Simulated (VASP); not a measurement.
# Quasiparticle energies of CaZn2As2 in VASP, part 2 of 4

Aim: the quasiparticle gap of CaZn2As2, and what it costs to get it. The cell has space group P-3m1. The start is a cell from a database of measured crystal structures.

VASP 6.6.1, plane waves and PAW; the level of theory is named at each step.

So far. Step 2 (Relaxation): At LDA, with these data sets, the largest force is down to 0.0029 eV/Å.

## 3. Ground state

This step: LDA; plane waves and PAW (As_GW, Zn_GW, Ca_sv_GW) (VASP 6.6.1).

The orbitals come from a self-consistent LDA run with a tight EDIFF and a narrow smearing. KPOINTS_OPT adds the bands along a path, which shows whether the mesh holds the band edges.

File INCAR:

```
SYSTEM = CaZn2As2
PREC = Accurate
ENCUT = 350
EDIFF = 1E-08
NELM = 100
ISMEAR = 0
SIGMA = 0.01
LREAL = .FALSE.
ALGO = Normal
GGA = CA
NBANDS = 28
LORBIT = 11
LWAVE = .TRUE.
LCHARG = .FALSE.
KPAR = 2
```

File POSCAR:

```
CaZn2As2
1.0
    4.1620000000      0.0000000000      0.0000000000
   -2.0810000000      3.6043977306      0.0000000000
    0.0000000000      0.0000000000      7.0100000000
As Zn Ca
2 2 1
Direct
    0.3333333333      0.6666666667      0.2605814796
    0.6666666667      0.3333333333      0.7394185204
    0.3333333333      0.6666666667      0.6313316790
    0.6666666667      0.3333333333      0.3686683210
    0.0000000000      0.0000000000      0.0000000000
```

File KPOINTS:

```
Automatic mesh
0
Gamma
3 3 2
0 0 0
```

File KPOINTS_OPT:

```
Line mode
12
Line-mode
Reciprocal
  0.00000000   0.00000000   0.00000000 GAMMA
  0.50000000   0.00000000   0.00000000 M

  0.50000000   0.00000000   0.00000000 M
  0.33333333   0.33333333   0.00000000 K

  0.33333333   0.33333333   0.00000000 K
  0.00000000   0.00000000   0.00000000 GAMMA

  0.00000000   0.00000000   0.00000000 GAMMA
  0.00000000   0.00000000   0.50000000 A

  0.00000000   0.00000000   0.50000000 A
  0.50000000   0.00000000   0.50000000 L

  0.50000000   0.00000000   0.50000000 L
  0.33333333   0.33333333   0.50000000 H

  0.33333333   0.33333333   0.50000000 H
  0.00000000   0.00000000   0.50000000 A

  0.50000000   0.00000000   0.50000000 L
  0.50000000   0.00000000   0.00000000 M

  0.33333333   0.33333333   0.00000000 K
  0.33333333   0.33333333   0.50000000 H
```

PAW data sets: As_GW, Zn_GW and Ca_sv_GW (LDA family, release 64).

Run with:

```console
mpirun -np 8 vasp_std
```

Log:

```text
[banner, memory and clock lines left out]
running    8 mpi-ranks, on    1 nodes
 distrk:  each k-point on    4 cores,    2 groups
 distr:  one band on    1 cores,    4 groups

 POSCAR found type information on POSCAR AsZnCa
 POSCAR found :  3 types and       5 ions
 [... a notice as in an earlier step ...]

 LDA part: xc-table for (Slater(with rela. corr.)+CA(PZ))
 , standard interpolation
 POSCAR, INCAR and KPOINTS ok, starting setup
 FFT: planning ... GRIDC
 FFT: planning ... GRID_SOFT
 FFT: planning ... GRID
 WAVECAR not read
 entering main loop
       N       E                     dE             d eps       ncg     rms          rms(c)
DAV:   1     0.435118659190E+03    0.43512E+03   -0.14299E+04   336   0.181E+03
DAV:   2     0.488837928663E+02   -0.38623E+03   -0.37440E+03   464   0.507E+02
DAV:   3    -0.234123827546E+02   -0.72296E+02   -0.70690E+02   492   0.280E+02
DAV:   4    -0.268968538999E+02   -0.34845E+01   -0.34635E+01   576   0.664E+01
DAV:   5    -0.269730583353E+02   -0.76204E-01   -0.76116E-01   552   0.109E+01    0.119E+01
DAV:   6    -0.246946793103E+02    0.22784E+01   -0.66369E+00   536   0.859E+01    0.758E+00
DAV:   7    -0.244950427474E+02    0.19964E+00   -0.38617E+00   560   0.263E+01    0.485E+00
DAV:   8    -0.244674460191E+02    0.27597E-01   -0.20630E-01   568   0.847E+00    0.192E+00
DAV:   9    -0.244530639641E+02    0.14382E-01   -0.53558E-02   536   0.190E+00    0.106E-01
DAV:  10    -0.244534109068E+02   -0.34694E-03   -0.46526E-03   520   0.510E-01    0.468E-02
DAV:  11    -0.244534340968E+02   -0.23190E-04   -0.36538E-04   584   0.196E-01    0.192E-02
DAV:  12    -0.244534398095E+02   -0.57127E-05   -0.21607E-05   568   0.686E-02    0.985E-03
DAV:  13    -0.244534399792E+02   -0.16970E-06   -0.20216E-06   568   0.180E-02    0.285E-03
DAV:  14    -0.244534400117E+02   -0.32484E-07   -0.29425E-07   584   0.967E-03    0.655E-04
DAV:  15    -0.244534400099E+02    0.18408E-08   -0.12343E-07   480   0.571E-03    0.277E-04
DAV:  16    -0.244534400062E+02    0.36780E-08   -0.13046E-08   336   0.163E-03
   1 F= -.24453440E+02 E0= -.24453440E+02  d E =-.399868E-21
 Start KPOINTS_OPT (optional k-point list driver)
k-point batch [1-6\108]
       N       E                     dE             ncg
DAV:   1     0.163120506250E+04    0.52179E+03      336
DAV:   2    -0.728499556593E+03   -0.23597E+04      452
DAV:   3    -0.121734910385E+04   -0.48885E+03      440
DAV:   4    -0.125904981858E+04   -0.41701E+02      560
DAV:   5    -0.126066439991E+04   -0.16146E+01      576
DAV:   6    -0.126073418125E+04   -0.69781E-01      576
DAV:   7    -0.126073973742E+04   -0.55562E-02      576
DAV:   8    -0.126074021034E+04   -0.47292E-03      576
DAV:   9    -0.126074025161E+04   -0.41268E-04      576
DAV:  10    -0.126074025524E+04   -0.36249E-05      576
DAV:  11    -0.126074025556E+04   -0.31824E-06      576
DAV:  12    -0.126074025558E+04   -0.23534E-07      408
DAV:  13    -0.126074025558E+04   -0.32276E-08      384
[...]
k-point batch [103-108\108]
       N       E                     dE             ncg
DAV:   1     0.149914794906E+04   -0.56508E+04      336
DAV:   2    -0.847637793483E+03   -0.23468E+04      452
DAV:   3    -0.133542980920E+04   -0.48779E+03      464
DAV:   4    -0.136170530686E+04   -0.26275E+02      576
DAV:   5    -0.136232253768E+04   -0.61723E+00      552
DAV:   6    -0.136234688970E+04   -0.24352E-01      584
DAV:   7    -0.136234819265E+04   -0.13030E-02      552
DAV:   8    -0.136234827576E+04   -0.83110E-04      576
DAV:   9    -0.136234828241E+04   -0.66586E-05      552
DAV:  10    -0.136234828298E+04   -0.57007E-06      536
DAV:  11    -0.136234828304E+04   -0.51896E-07      496
DAV:  12    -0.136234828304E+04   -0.37901E-08      392
 writing wavefunctions
```

It took 34 s on 8 MPI ranks of Intel Xeon Platinum 8559C (Emerald Rapids), shared host; peak memory 1.2 GiB; 4.3 min of CPU time.

From OUTCAR (step 3):

```text
The static configuration has the point symmetry D_3d.

 Found      6 irreducible k-points:

   k-points           NKPTS =      6   k-points in BZ     NKDIM =      6   number of bands    NBANDS=     28

   ENCUT  =  350.0 eV  25.72 Ry    5.07 a.u.   6.35  6.35 10.69*2*pi/ulx,y,z

   NELECT =      44.0000    total number of electrons

 E-fermi :   5.2332

 k-point     1 :       0.0000    0.0000    0.0000
  band No.  band energies     occupation
    ...
     18       3.6761      2.00000
     19       3.6761      2.00000
     20       5.0108      2.00000
     21       5.0791      2.00000
     22       5.0791      2.00000
     23       5.2974      0.00000
     24       5.8379      0.00000
     25       7.0044      0.00000
     26       7.5299      0.00000
     27       7.5305      0.00000
    ...

 k-point     2 :       0.3333    0.0000    0.0000
  band No.  band energies     occupation
    ...
     18       0.5117      2.00000
     19       1.5840      2.00000
     20       2.8164      2.00000
     21       3.5271      2.00000
     22       3.8270      2.00000
     23       5.8861      0.00000
     24       7.2647      0.00000
     25       8.0200      0.00000
     26       8.5199      0.00000
     27       8.5989      0.00000
    ...

  Total       -2.5113181     -2.5113181     -3.2560783      0.0000000      0.0000000     -0.0000000
  in kB      -38.2612817    -38.2612817    -49.6081038      0.0000000      0.0000000     -0.0000000
  external PRESSURE =     -42.0435557 kB  Pullay stress =       0.0000000 kB

  energy-cutoff  :      350.00
  volume of cell :      105.16
      direct lattice vectors                 reciprocal lattice vectors
     4.162000000  0.000000000  0.000000000     0.240269101  0.138719430  0.000000000
    -2.081000000  3.604397731  0.000000000     0.000000000  0.277438861  0.000000000
     0.000000000  0.000000000  7.010000000     0.000000000  0.000000000  0.142653352

 POSITION                                       TOTAL-FORCE (eV/Angst)
 -----------------------------------------------------------------------------------
     -0.00000      2.40293      1.82668         0.000000      0.000000     -0.153499
      2.08100      1.20147      5.18332        -0.000000     -0.000000      0.153499
     -0.00000      2.40293      4.42564        -0.000000      0.000000     -0.039615
      2.08100      1.20147      2.58436         0.000000      0.000000      0.039615
      0.00000      0.00000      0.00000         0.000000      0.000000      0.000000
 -----------------------------------------------------------------------------------
    total drift:                               -0.000000      0.000000      0.000000

  FREE ENERGIE OF THE ION-ELECTRON SYSTEM (eV)
  ---------------------------------------------------
  free  energy   TOTEN  =       -24.4534400062 eV

  energy  without entropy=      -24.4534400062  energy(sigma->0) =      -24.45344001

 total charge
# of ion       s       p       d       tot
------------------------------------------
    1        1.180   1.619   0.020   2.818
    2        1.180   1.619   0.020   2.818
    3        0.517   0.448   9.742  10.707
    4        0.517   0.448   9.742  10.707
    5        2.201   5.884   0.308   8.392
--------------------------------------------------
tot          5.593  10.018  19.830  35.441

[... 3 parts as in an earlier step ...]

[... 7 further parts left out ...]
```

Numbers from this step:

```yaml
free_energy_toten: -24.45 eV
fermi_energy: 5.233 eV
pressure: -4.204 GPa
least_gap_on_mesh_and_path: 0.2183 eV
least_direct_gap_on_mesh_and_path: 0.2183 eV
```

The highest empty bands on the path are converged less tightly, to about 0.1 eV. Electronic bands along the path, in eV, zero at the valence-band top; v1 is the highest filled band, c1 the lowest empty one:

| point | v4 | v3 | v2 | v1 | c1 | c2 | c3 | c4 |
| --- | --- | --- | --- | --- | --- | --- | --- | --- |
| Γ | -1.40 | -0.07 | 0.00 | 0.00 | 0.22 | 0.76 | 1.93 | 2.45 |
| M | -3.25 | -2.51 | -2.33 | -1.51 | 0.51 | 2.44 | 2.51 | 4.01 |
| K | -4.44 | -2.58 | -2.58 | -2.42 | 2.55 | 2.81 | 2.81 | 3.46 |
| Γ | -1.40 | -0.07 | 0.00 | 0.00 | 0.22 | 0.76 | 1.93 | 2.45 |
| A | -0.88 | -0.88 | -0.81 | -0.81 | 0.31 | 1.53 | 2.45 | 2.45 |
| L | -2.73 | -2.64 | -1.29 | -1.26 | 0.98 | 1.37 | 1.78 | 2.08 |
| H | -4.05 | -3.08 | -1.91 | -1.91 | 1.71 | 1.71 | 3.46 | 4.14 |
| A | -0.88 | -0.88 | -0.81 | -0.81 | 0.31 | 1.53 | 2.45 | 2.45 |
| jump to L | -2.73 | -2.64 | -1.29 | -1.26 | 0.98 | 1.37 | 1.78 | 2.08 |
| M | -3.25 | -2.51 | -2.33 | -1.51 | 0.51 | 2.44 | 2.51 | 4.03 |
| jump to K | -4.44 | -2.58 | -2.58 | -2.42 | 2.55 | 2.81 | 2.81 | 3.46 |
| H | -4.05 | -3.08 | -1.91 | -1.91 | 1.71 | 1.71 | 3.46 | 4.14 |

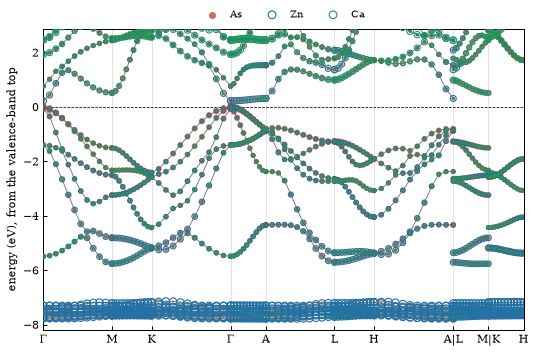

Electronic bands along the path; dots are coloured as in the legend, and their area grows with the weight.

The cell has a gap of 0.218 eV on mesh and path and a pressure of -4.2 GPa, which holds the misfit of the given cell and coordinates with this functional, and any error of cutoff, mesh and data sets. Spin-orbit coupling is left out, which can shift or reorder these edges. Forces of up to 0.15 eV/Å remain in these settings.

## 4. Empty bands, pseudo set GW light

ALGO = Exact makes the empty bands from the converged ground state in one step. LOPTICS writes the k-derivatives of the orbitals (WAVEDER), which give the long-wavelength limit of the screening.

File INCAR:

```
SYSTEM = CaZn2As2
PREC = Accurate
ENCUT = 350
ISMEAR = 0
SIGMA = 0.01
LREAL = .FALSE.
GGA = CA
NBANDS = 584
ALGO = Exact
NELM = 1
LWAVE = .TRUE.
LCHARG = .FALSE.
LOPTICS = .TRUE.
NEDOS = 1000
CSHIFT = 0.1
```

POSCAR is that of step 3.

KPOINTS is that of step 3.

Run with:

```console
mpirun -np 8 vasp_std
```

Log:

```text
[banner, memory and clock lines left out]
running    8 mpi-ranks, on    1 nodes
 distrk:  each k-point on    8 cores,    1 groups
 distr:  one band on    1 cores,    8 groups

 POSCAR found type information on POSCAR AsZnCa
 POSCAR found :  3 types and       5 ions
 [... a notice as in an earlier step ...]

 LDA part: xc-table for (Slater(with rela. corr.)+CA(PZ))
 , standard interpolation
 found WAVECAR, reading the header
  number of bands has changed, file:    28 present:   584
  trying to continue reading WAVECAR, but it might fail
 POSCAR, INCAR and KPOINTS ok, starting setup
 FFT: planning ... GRIDC
 FFT: planning ... GRID_SOFT
 FFT: planning ... GRID
 reading WAVECAR
 random initialization beyond band           28
 the WAVECAR file was read successfully
 initial charge from wavefunction
 entering main loop
       N       E                     dE             d eps       ncg     rms          rms(c)
DIA:   1    -0.244534400081E+02   -0.24453E+02    0.00000E+00     0   0.000E+00
   1 F= -.24453440E+02 E0= -.24453440E+02  d E =-.158155E-50
 writing wavefunctions
 optical routines
 imaginary and real dielectric function
 recalculating local potential from charge density
 direction            1
 direction            2
 direction            3
```

Run time: 16 s. Hardware: 8 MPI ranks; peak memory 1.5 GiB.

Parts of OUTCAR (step 4):

```text
The static configuration has the point symmetry D_3d.

 Found      6 irreducible k-points:

   k-points           NKPTS =      6   k-points in BZ     NKDIM =      6   number of bands    NBANDS=    584

   NELECT =      44.0000    total number of electrons

 E-fermi :   5.1838

 k-point     1 :       0.0000    0.0000    0.0000
  band No.  band energies     occupation
    ...
     18       3.6761      2.00000
     19       3.6761      2.00000
     20       5.0108      2.00000
     21       5.0791      2.00000
     22       5.0791      2.00000
     23       5.2973      0.00000
     24       5.8379      0.00000
     25       7.0045      0.00000
     26       7.5299      0.00000
     27       7.5299      0.00000
    ...

 k-point     2 :       0.3333    0.0000    0.0000
  band No.  band energies     occupation
    ...
     18       0.5117      2.00000
     19       1.5840      2.00000
     20       2.8164      2.00000
     21       3.5271      2.00000
     22       3.8270      2.00000
     23       5.8861      0.00000
     24       7.2647      0.00000
     25       8.0200      0.00000
     26       8.5198      0.00000
     27       8.5989      0.00000
    ...

  Total       -2.5081665     -2.5081665     -3.2525527     -0.0000000      0.0000000      0.0000000
  in kB      -38.2132655    -38.2132655    -49.5543883     -0.0000000      0.0000000      0.0000000
  external PRESSURE =     -41.9936398 kB  Pullay stress =       0.0000000 kB

 POSITION                                       TOTAL-FORCE (eV/Angst)
 -----------------------------------------------------------------------------------
     -0.00000      2.40293      1.82668        -0.000000      0.000000     -0.153471
      2.08100      1.20147      5.18332         0.000000     -0.000000      0.153471
     -0.00000      2.40293      4.42564         0.000000     -0.000000     -0.039690
      2.08100      1.20147      2.58436        -0.000000      0.000000      0.039690
      0.00000      0.00000      0.00000        -0.000000      0.000000      0.000000
 -----------------------------------------------------------------------------------
    total drift:                               -0.000000      0.000000      0.000000

  FREE ENERGIE OF THE ION-ELECTRON SYSTEM (eV)
  ---------------------------------------------------
  free  energy   TOTEN  =       -24.4534400081 eV

  energy  without entropy=      -24.4534400081  energy(sigma->0) =      -24.45344001

 plasma frequency squared (from intraband transitions) (eV^2)
  --------------------------------------------------------------------------------------
       0.000       0.000       0.000
       0.000       0.000       0.000
       0.000       0.000       0.000

[... 7 parts as in an earlier step ...]

[... 5 further parts left out ...]
```

WAVECAR now holds 584 bands for 44 electrons. Its independent-particle dielectric tensor has xx, yy, zz = 79.4, 79.4, 47.4 on this mesh, which isn't tested for convergence in mesh or bands and lacks local fields. A value this large is set by the few k points at the smallest gap, and it enters the screening of any GW step.

[end of part 2 of 4]

[Lines on the potential files, build, host, timing and source positions are cut from VASP's logs without a mark.]

[Logs are printed without paths, hosts, clocks, repeated set-up lines and the standing remarks that a program may print on its own settings, such as how far it seeks lower states.]

[Hosts, paths, dates, database ids (printed as entryN), source tags and the programs' standing remarks are cut or masked in the printed files.]

[Pressures printed for these runs are not shown converged in the cutoff: they can be off by several GPa and have the wrong sign.]

[In band tables of VASP the shares of atoms and orbitals are scaled to a sum of 1 inside the atoms' spheres.]
